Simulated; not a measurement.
# The crystal structure of LaPd₃

LaPd₃ in the cubic space group Pm3̄m; a = 4.230 Å. The picture shows the structure after relaxing cell and atoms with PBE.

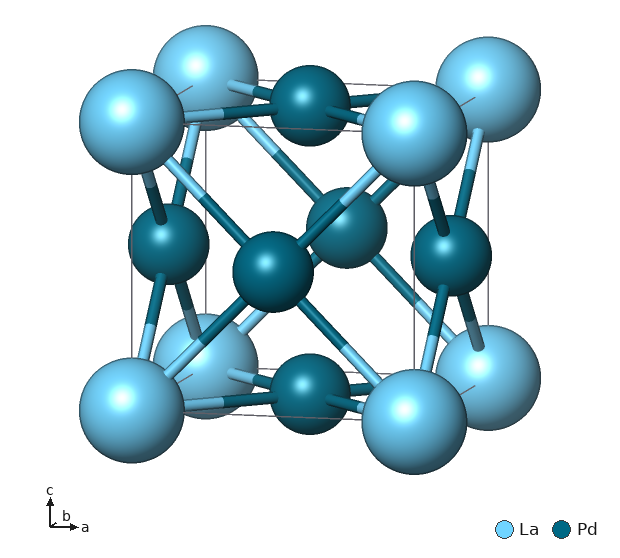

Thin lines mark the conventional cell.

Around each La lie twelve Pd, at the corners of a regular cuboctahedron, 2.99 Å away. Each Pd has four La neighbours, 2.99 Å away, in a flat square.

With 1 formula unit in a cell of 75.7 Å³ the density is 10.05 g/cm³.

Run time: 5.5 s on 4 threads of Arm Neoverse V1, shared host (cell relaxation, PBE, LaPd3, 4 atoms, k-mesh 8×8×8, cutoff 420 eV).
